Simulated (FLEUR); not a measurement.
**A series of single points on AlNi**

System: AlNi (2 atoms in the cell).
Method: Kohn-Sham DFT of a periodic cell, PBEsol, all-electron, spin-polarised (FLEUR MaX-R8.1 (later development tree)).

The 7 runs differ only in the geometry, by an even scaling of the cell at fixed fractional positions. The structure derives from an entry of the Crystallography Open Database.

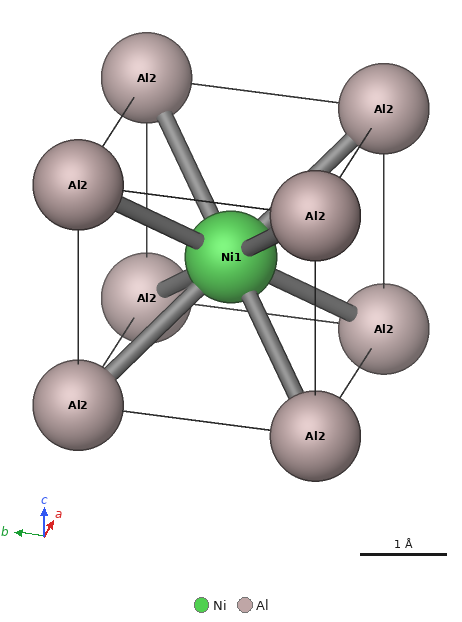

Figure 1. The structure of run 4 (ball-and-stick view of the cell of the calculation, seen at an oblique angle; atoms are numbered from 1 in the order of the input). An atom can appear more than once, as a periodic image.

### Input of run 4
```
<?xml version="1.0" encoding="UTF-8" standalone="no"?>
<fleurInput fleurInputVersion="0.39">
   <comment>
      AlNi                                                                                                
   </comment>
   <calculationSetup>
      <cutoffs Kmax="4.92" Gmax="15.3" GmaxXC="15.3" numbands="0"/>
      <scfLoop itmax="60" minDistance="0.00001" maxIterBroyd="15" imix="Anderson" alpha="0.05" precondParam="0.0" spinf="2.0" sdNocoIR="T"/>
      <coreElectrons ctail="T" frcor="F" kcrel="0" coretail_lmax="0"/>
      <xcFunctional name="PBEs" relativisticCorrections="F"/>
      <magnetism jspins="2"/>
      <soc l_soc="F" theta="0.0" phi="0.0" spav="F"/>
      <expertModes spex="0" secvar="F"/>
      <geometryOptimization l_f="T" forcealpha="1.0" forcemix="BFGS" epsdisp="0.0005" epsforce="0.0002"/>
      <ldaU l_linMix="F" mixParam="0.05" spinf="1.0"/>
   </calculationSetup>
   <cell>
      <bzIntegration valenceElectrons="29.0" mode="hist" fermiSmearingEnergy="0.00183747">
         <kPointListSelection listName="default-1"/>
         <!-- k-points included here -->
         <xi:include xmlns:xi="http://www.w3.org/2001/XInclude" href="kpts.xml"> </xi:include>
      </bzIntegration>
      <!-- symmetry operations included here -->
      <xi:include xmlns:xi="http://www.w3.org/2001/XInclude" href="sym.xml"> </xi:include>
      <bulkLattice scale="1.0">
         <bravaisMatrix>
            <row-1>    5.4443009649725989     0.0000000000000000     0.0000000000000000</row-1>
            <row-2>    0.0000000000000000     5.4443009649725989     0.0000000000000000</row-2>
            <row-3>    0.0000000000000000     0.0000000000000000     5.4443009649725989</row-3>
         </bravaisMatrix>
      </bulkLattice>
   </cell>
   <atomSpecies>
      <species name="Nickel (Ni1.001" element="Ni" atomicNumber="28">
         <mtSphere radius="2.25" gridPoints="767" logIncrement="0.016"/>
         <atomicCutoffs lmax="9" lnonsphr="9"/>
         <electronConfig flipSpins="F">
            <coreConfig>(1s1/2) (2s1/2) (2p1/2) (2p3/2)</coreConfig>
            <valenceConfig>(3s1/2) (3p1/2) (3p3/2) (4s1/2) (3d3/2) (3d5/2)</valenceConfig>
            <stateOccupation state="(3d3/2)" spinUp="1.6" spinDown="1.6"/>
            <stateOccupation state="(3d5/2)" spinUp="2.9005" spinDown="1.8995"/>
         </electronConfig>
         <energyParameters s="4" p="4" d="3" f="4"/>
         <lo type="SCLO" l="0" n="3" eDeriv="0"/>
         <lo type="SCLO" l="1" n="3" eDeriv="0"/>
         <lo type="SCLO" l="1" n="3" eDeriv="1"/>
         <lo type="SCLO" l="2" n="3" eDeriv="2"/>
         <lo type="SCLO" l="3" n="4" eDeriv="2"/>
      </species>
      <species name="Aluminum (Al)" element="Al" atomicNumber="13">
         <mtSphere radius="1.99" gridPoints="677" logIncrement="0.017"/>
         <atomicCutoffs lmax="8" lnonsphr="8"/>
         <electronConfig flipSpins="F">
            <coreConfig>(1s1/2)</coreConfig>
            <valenceConfig>(2s1/2) (2p1/2) (2p3/2) (3s1/2) (3p1/2) (3p3/2)</valenceConfig>
            <stateOccupation state="(3p1/2)" spinUp="0.166667" spinDown="0.166667"/>
            <stateOccupation state="(3p3/2)" spinUp="0.333333" spinDown="0.333333"/>
         </electronConfig>
         <energyParameters s="3" p="3" d="3" f="4"/>
         <lo type="SCLO" l="0" n="2" eDeriv="0"/>
         <lo type="SCLO" l="1" n="2" eDeriv="0"/>
         <lo type="SCLO" l="2" n="3" eDeriv="2"/>
         <lo type="SCLO" l="3" n="4" eDeriv="2"/>
      </species>
   </atomSpecies>
   <atomGroups>
      <atomGroup species="Nickel (Ni1.001">
         <relPos label="                   1">1.000/2.000 1.000/2.000 1.000/2.000</relPos>
         <force calculate="T" relaxXYZ="TTT"/>
      </atomGroup>
      <atomGroup species="Aluminum (Al)">
         <relPos label="                   2">.0000000000 .0000000000 .0000000000</relPos>
         <force calculate="T" relaxXYZ="TTT"/>
      </atomGroup>
   </atomGroups>
   <output dos="F" band="F" slice="F">
      <checks vchk="F" cdinf="F"/>
      <bandDOS minEnergy="-.5*Htr" maxEnergy="0.5*Htr" sigma="0.015" storeEVData="T"/>
      <vacuumDOS vacdos="F" integ="F" star="F" nstars="0" locx1="0.0" locy1="0.0" locx2="0.0" locy2="0.0" nstm="0" tworkf="0.0"/>
      <unfoldingBand unfoldBand="F" supercellX="1" supercellY="1" supercellZ="1"/>
      <plotting iplot="0" polar="F">
         <plot TwoD="T" vec1="  1.0  0.0  0.0" vec2="  0.0  1.0  0.0" vec3="  0.0  0.0  1.0" zero="  0.0  0.0  0.0" file="plot"/>
      </plotting>
      <chargeDensitySlicing numkpt="0" minEigenval="0.0" maxEigenval="0.0" nnne="0" pallst="F"/>
      <specialOutput eonly="F"/>
      <moessbauerParams electricFieldGradient="T" isomerShift="T" coreHyperfine="T" valenceHyperfine="T"/>
      <magneticCircularDichroism mcd="F" energyLo="-10.0" energyUp="0.0"/>
   </output>
  <!-- We include the file relax.xml here to enable relaxations (see documentation) -->
  <xi:include xmlns:xi="http://www.w3.org/2001/XInclude" href="relax.xml"> <xi:fallback/> </xi:include>
</fleurInput>
```

Command:
```bash
inpgen -f crystal.txt -profile fastHighL; fleur_MPI
```

Run 6 has the same physical settings and fractional positions; its lattice vectors (Å) are:
```
   2.918912    0.000000    0.000000
   0.000000    2.918912    0.000000
   0.000000    0.000000    2.918912
```

### Results, with one run withheld

```tsv
run	volume per atom (Å³)	free energy per atom, from the lowest run given (meV)
1	11.239	11.28
2	11.478	2.69
3	11.717	0.00
4	11.956	2.58
5	12.196	9.91
6	12.435	?
7	12.674	36.86
```

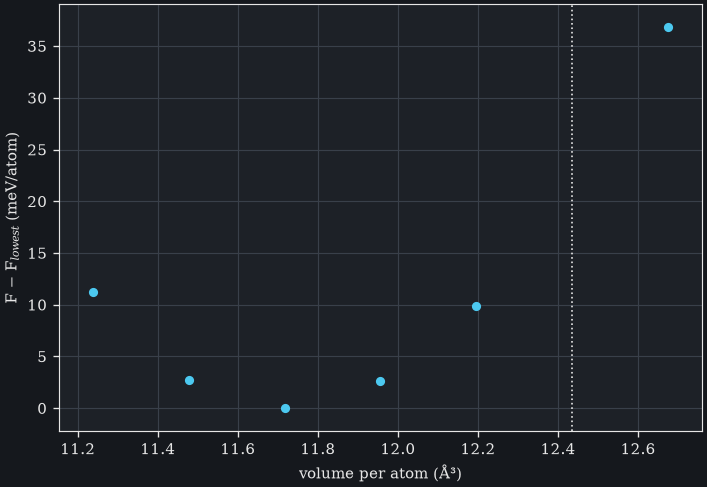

Figure 2. Free energy per atom of the runs given; the dotted line marks run 6.

Fit the runs given and predict run 6.

A cubic polynomial in V^(−2/3) (the Birch–Murnaghan form), fitted to the 6 runs given, misses them by at most 0.01 meV per atom. With x = V^(−2/3) − 0.19227 Å⁻², it reads F = 0.95734 − 1205 x + 3.7764e+05 x² + 3.2675e+05 x³ (meV per atom). At run 6 it gives 21.48 meV per atom, and the run itself gives 21.49. The fit has its minimum at 11.715 Å³ per atom, where V d²F/dV² gives 173 GPa: the bulk modulus at this level, since symmetry fixes the shape and the positions.

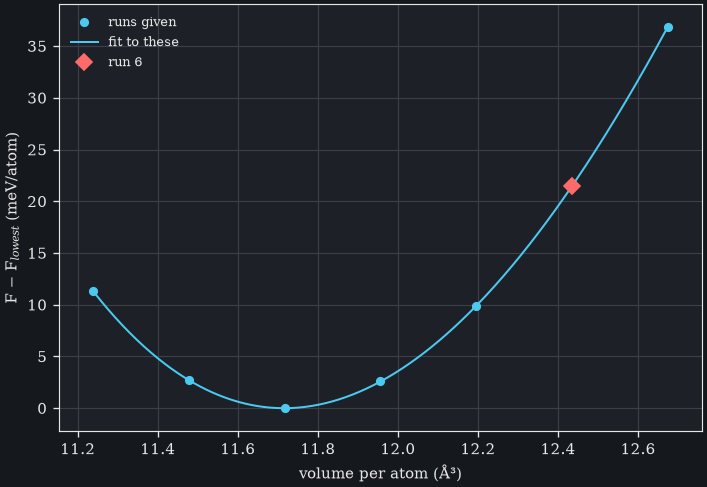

Figure 3. The fit and the withheld run.

### Output (run 6)
```
Welcome to FLEUR        (www.flapw.de)
      MaX-Release 8.1          (www.max-centre.eu)

 ========== k-point set info ==========
 Selected k-point list: default-1
 k-point list type: mesh
 9 x 9 x 9
 Number of k points: 35

 ------------Calculation Setup---------------------------
 Number of MPI-tasks      :            1
 Number of PE/node        :            1
 Number of OMP-threads    :            1
 Most efficient MPI parallelization for:
           1           5           7          35
 Additional eigenvalue parallelization possible
 Number of basis functions:          416
 Approximate size of matrices (H+S) per k-point:         0.003 GB
 --------------------------------------------------------

 Iteration:     1   Distance:      21.10837030 me/bohr^3

 Iteration:     2   Distance:      19.37689205 me/bohr^3

 Iteration:     3   Distance:      15.42895985 me/bohr^3

 Iteration:     4   Distance:      11.73178223 me/bohr^3

 Iteration:     5   Distance:       9.05361385 me/bohr^3

 Iteration:     6   Distance:      11.06437428 me/bohr^3

 Iteration:     7   Distance:       3.83379188 me/bohr^3

 Iteration:     8   Distance:       2.65258260 me/bohr^3

 Iteration:     9   Distance:       0.69574531 me/bohr^3

 Iteration:    10   Distance:       0.66762314 me/bohr^3

 Iteration:    11   Distance:       0.17900918 me/bohr^3

 Iteration:    12   Distance:       0.04226785 me/bohr^3

 Iteration:    13   Distance:       0.03707042 me/bohr^3

 Iteration:    14   Distance:       0.01929230 me/bohr^3

 Iteration:    15   Distance:       0.00538707 me/bohr^3

 Iteration:    16   Distance:       0.00524545 me/bohr^3

 Iteration:    17   Distance:       0.00492045 me/bohr^3

 Iteration:    18   Distance:       0.00155275 me/bohr^3

 Iteration:    19   Distance:       0.00032344 me/bohr^3

 Iteration:    20   Distance:       0.00021019 me/bohr^3

 Iteration:    21   Distance:       0.00017272 me/bohr^3

 Iteration:    22   Distance:       0.00003211 me/bohr^3

 Iteration:    23   Distance:       0.00000636 me/bohr^3

 ********************************************************************
 Run finished successfully
 Stop message:
   all done
 ********************************************************************
```

Wall times with 2 atoms in the input: PBEsol equation of state (6 runs), 75 to 89 s each; PBEsol single point, 2.3 min. They ran on one thread of Arm Neoverse V2. This isn't a like-for-like benchmark. The hosts were shared with other jobs, which can slow a run.
